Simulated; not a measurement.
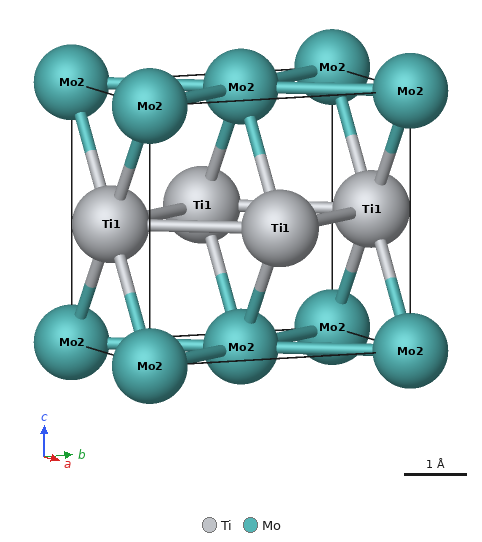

*The input geometry (ball-and-stick view of the cell 2 times as large as that of the calculation, set on its symmetry axes, seen slightly off an axis; atoms are numbered from 1 in the order of the input).*

Near neighbours in the crystal (not all of them lie inside the picture): Ti has 4 Mo at 2.67 Å and 4 Ti at 2.82 Å; Mo has 4 Mo at 2.82 Å and 4 Ti at 2.67 Å.

## Run report: TiMo, single-point calculation

- system: TiMo (Cmmm, 2 atoms in the cell)
- method: DFT, PBE, plane waves, PAW, no spin polarisation

The structure derives from a Materials Project entry. Figures and captions count atoms from 1; the log counts them from 0 in places.

Input:
```yaml
crystal:
  lattice:
    - [3.1840810961, 0.0, 0.0]
    - [0.0, 4.2990091282, 0.0]
    - [1.592040548, 0.0, 2.3315326002]
  atoms:
    - { symbol: Ti, position: [0.5, 0.5, 0.0] }
    - { symbol: Mo, position: [0.0, 0.0, 0.0] }
basis:
  ecutwfc: "450 eV"
kpoints:
  mp_grid: { grid: [11, 8, 15], shift: [0.5, 0.5, 0.5] }
hamiltonian:
  xc: pbe
scf:
  occupations: { method: gaussian, width: 0.1 }
output:
  forces: true
  eigenvalues: true
  stress: true
```

Run on 1 thread of an x86-64 CPU, shared host.

Launch command:
```bash
dft run input.yaml --threads 1 --pin off --max-ram 3072MiB --backend cpu --events-out ev --progress --plain --runs-dir out
```

The program's output:
```
Warning: crystal.symmetry: narrowed to the stabiliser of the k-point mesh — unitary ops 8 → 4; excluded 4 operations that carry a point of the 11×8×15 mesh (shift [0.5, 0.5, 0.5]) off the mesh (the run samples exactly the mesh kpoints.mp_grid names, as under crystal.symmetry.detect: false, and its converged state has the mesh's symmetry, not the crystal's; ε∞, the Born charges and the force constants of a linear response (`dielectric:` by the response, `phonons.method: dfpt`) are averaged over those of the crystal's operations that the state keeps within a tolerance, where `mesh_tensors`, `unaveraged_element` or `gamma_mean_max_change_ev_ang2` stands beside them; a row that `dielectric.field_direction` solves alone is averaged likewise, with nothing beside; a Γ-centred mesh of equal divisions is mapped onto itself by every operation and keeps the whole group, as does a half-shifted one under kpoints.further_shifts: images)
Engine: dft, x86_64-unknown-linux-gnu
Pseudopotentials: kind: paw
Pseudopotential: Ti, paw, valence charge 12, recommended cutoff 420 eV (normal), Ti.paw
Pseudopotential: Mo, paw, valence charge 14, recommended cutoff 420 eV (normal), Mo.paw
Functional definition: PBE
  parameter kappa = 0.804
  parameter beta = 0.06672455060314922
  exchange = pbe_x(kappa = kappa, mu = beta*pi^2/3)
  correlation = pbe_c(beta = beta)
Crystal: 2 atoms, lattice volume = 31.915 Å³
Basis set: ecut = 450 eV, 683 PW (Γ), exchange–correlation on 48×60×40 points (8 copies of the dense FFT grid, shifted against one another)
Bands: 17, of which v1, the nominal top of the filled ones, is band 13 counted from 1 (12 counted from 0)
Symmetry: 4 space group operations
k-points: 332 of 1320
Non-local potential: Ti, projectors of the file, l = 0: 3, l = 1: 2, l = 2: 3, l = 3: 1
Non-local potential: Mo, projectors of the file, l = 0: 3, l = 1: 2, l = 2: 2, l = 3: 1
PAW form: soft (Blöchl's): semilocal exchange-correlation on the pseudo side does not see the compensation charge
PAW one-centre angular grid: Ti, 590 points (default); XC on 64 Gauss nodes
PAW one-centre angular grid: Mo, 590 points (default); XC on 64 Gauss nodes
Initial density: superposition of atomic densities (neutral atoms: chi_scale 0, normalization atom), corrected by the library's trained network
Initial wavefunctions: pseudopotential atomic-orbital guess
Functional: x = pbe(κ = 0.804, μ = 0.2195149727645171), c = pbe(β = 0.06672455060314922)
SCF iter   1: F=—  HF=-7455.853823 eV  |F-HF|=—  |Δ(HF+E_count)|=         —  Δρ=5.37e-3  dr2=1.54e-2  ethr=1.77e-3  ⟨swp⟩=4.8  Hψ=23587  notcnv=0
preconditioner: auto → none  [metal: Δε(μ)=0.012 eV  Ē_g=3.959 eV  σ=0.100 eV  W_gap=0.07  n_scr=6 (ndim 8)  ℏωp=20.8 eV  f_vac=0.000  D(μ)=2.09/eV (n_scr^D=22)  sad-step TF]
SCF iter   2: F=—  HF=-7455.853511 eV  |F-HF|=—  |Δ(HF+E_count)|=   3.12e-4  Δρ=4.07e-3  dr2=1.19e-2  ethr=5.94e-5  ⟨swp⟩=1.2  Hψ=8350  notcnv=0
SCF iter   3: F=—  HF=-7455.852474 eV  |F-HF|=—  |Δ(HF+E_count)|=   1.04e-3  Δρ=9.01e-4  dr2=6.07e-4  ethr=4.59e-5  ⟨swp⟩=1.9  Hψ=6345  notcnv=0
SCF iter   4: F=—  HF=-7455.852377 eV  |F-HF|=—  |Δ(HF+E_count)|=   9.77e-5  Δρ=2.05e-4  dr2=1.70e-5  ethr=2.34e-6  ⟨swp⟩=2.0  Hψ=7140  notcnv=0
SCF iter   5: F=—  HF=-7455.852390 eV  |F-HF|=—  |Δ(HF+E_count)|=   1.35e-5  Δρ=6.48e-5  dr2=1.60e-6  ethr=6.55e-8  ⟨swp⟩=2.4  Hψ=8270  notcnv=0
SCF iter   6: F=-7455.852390 eV  HF=-7455.852390 eV  |F-HF|=1.97e-8  |Δ(HF+E_count)|=  6.28e-10  Δρ=1.17e-5  dr2=4.00e-8  ethr=3.85e-10  ⟨swp⟩=3.3  Hψ=22122  notcnv=0
SCF 1 converged in 6 iterations: F = -7455.852390 eV  dr2 = 4.00e-8
  greatest PAW one-centre occupation: 0.999 electrons in one spin orbital (limit 2), on the Ti atom at site 0 (counted from 0), in its partial waves of l = 0
```

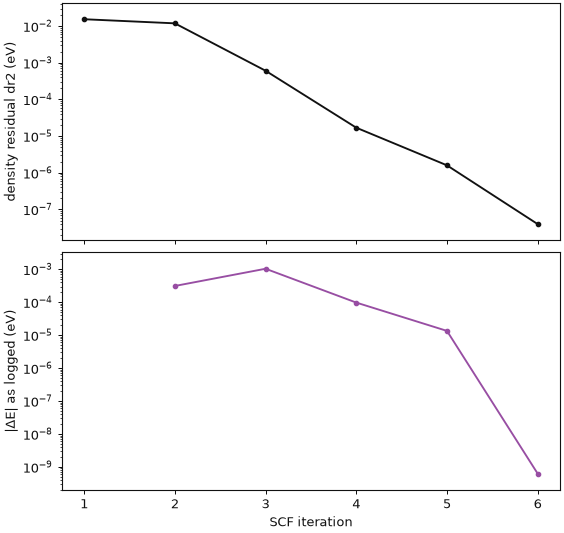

*Convergence of the self-consistent field: density residual dr2 and size of the energy change against the SCF iteration.*

The residual falls at every step.

```
SCF converged after 6 iterations
Free energy (F): -7455.852390 eV
Harris-Foulkes:  -7455.852390 eV  (|F-HF|=1.97e-8)
Internal energy: -7455.841565 eV  (E = F + TS)
E sigma→0 (E₀):  -7455.846977 eV
Entropy (-TS):   -0.010825 eV (-5.413 meV/atom)
Fermi energy:    17.228313 eV
--- Per-component energies (eV) ---
  E_band       = -206.142508
  E_kinetic    = 715.330503
  E_local      = -1582.924454  (includes V_loc(G=0)·N_el)
  E_nonlocal   = 151.505787
  E_hartree    = 588.584932
  E_xc         = -281.480380
  E_vxc        = -351.672404  (∫ρ·V_xc dr)
  E_paw        = -4249.294120  (= ΣΔE_a)
  E_vpaw       = -315.550783  (= ΣTr[D̂ρ^β])
  E_aug_tail   = 0.000135  (compensation charges beyond the density's cutoff)
  E_ewald      = -2797.563969
  E_smearing   = -0.010825  (= −TS)
  E_closure    = -0.000000  (closes the sum)
  Σ components = -7455.852390   (vs F -7455.852390, Δ=0.00e0)
--- Forces (eV/Å), atoms counted from 1 ---
  atom   1  Ti     0.00000000     0.00000000     0.00000000
  atom   2  Mo     0.00000000     0.00000000     0.00000000
  max |Σ_I F_I| component: 0.00e0 eV/Å
--- Stress (GPa, compression-positive) ---
        0.052771       0.000000      -0.024892
        0.000000      -0.026956      -0.000000
       -0.024892      -0.000000       0.107081
  P = ⅓ Tr σ = 0.0443 GPa (0.443 kbar)
--- Band table (eV; the first three rows and the last of 332) ---
  k-point 0: bands = ["-43.1105", "-39.0989", "-17.3735", "-16.8828", "-16.7238", "-15.1605", "-15.1435", "-15.0779", "11.0173", "13.5098", "15.4503", "16.9432", "17.3590", "18.1557", "19.3209", "19.6197", "19.7941"]
  k-point 1: bands = ["-43.1020", "-39.0926", "-17.3606", "-16.9074", "-16.7722", "-15.1674", "-15.1523", "-15.1078", "11.2329", "13.6567", "15.6531", "16.8391", "17.2156", "18.1638", "18.3281", "19.4346", "19.8898"]
  k-point 2: bands = ["-43.0818", "-39.0777", "-17.3304", "-16.9732", "-16.8768", "-15.2172", "-15.1635", "-15.1524", "11.7425", "13.9668", "16.1214", "16.5944", "16.9211", "17.0197", "18.6947", "19.1101", "19.8408"]
  k-point 331: bands = ["-43.0136", "-39.0327", "-17.6310", "-17.2408", "-16.8606", "-15.5313", "-15.1700", "-15.1220", "13.4555", "13.5336", "15.4169", "16.1122", "18.6685", "19.1081", "19.8543", "19.8880", "20.4503"]
```

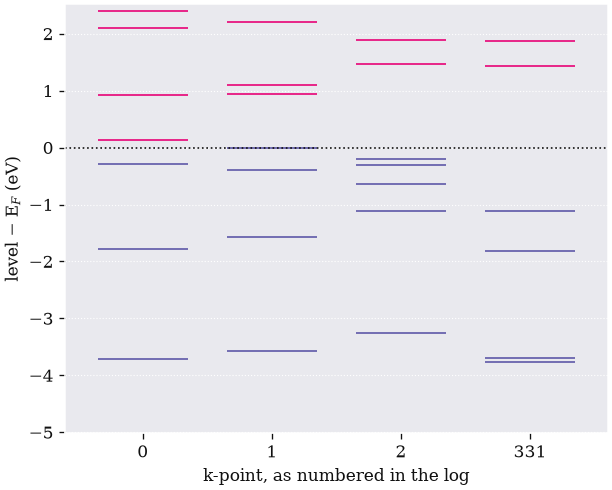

*Kohn–Sham levels near the Fermi level (dotted) at the few k-points that the log prints; levels within 0.02 eV of each other stand side by side.*

The system is metallic on the full mesh.

Results in brief:

- outcome: converged
- space group (tolerance 0.01 Å): Cmmm (65)
- electrons treated: 26
- free energy: −7455.8524 eV
- Fermi energy: 17.228 eV
- gap on the k-point mesh: none (metallic)
- pressure: 0.04 GPa
- largest force (length of the vector): under 0.001 eV/Å
- wall time: 7.3 s
- peak memory: 0.51 GiB

Notes:

Settings chosen away from the usual ones: kpoints.mp_grid.shift set to [0.5, 0.5, 0.5]; basis.ecutwfc set to 450 eV (from 420). Warnings of the run: the k-point mesh lowers the symmetry that the run can use.
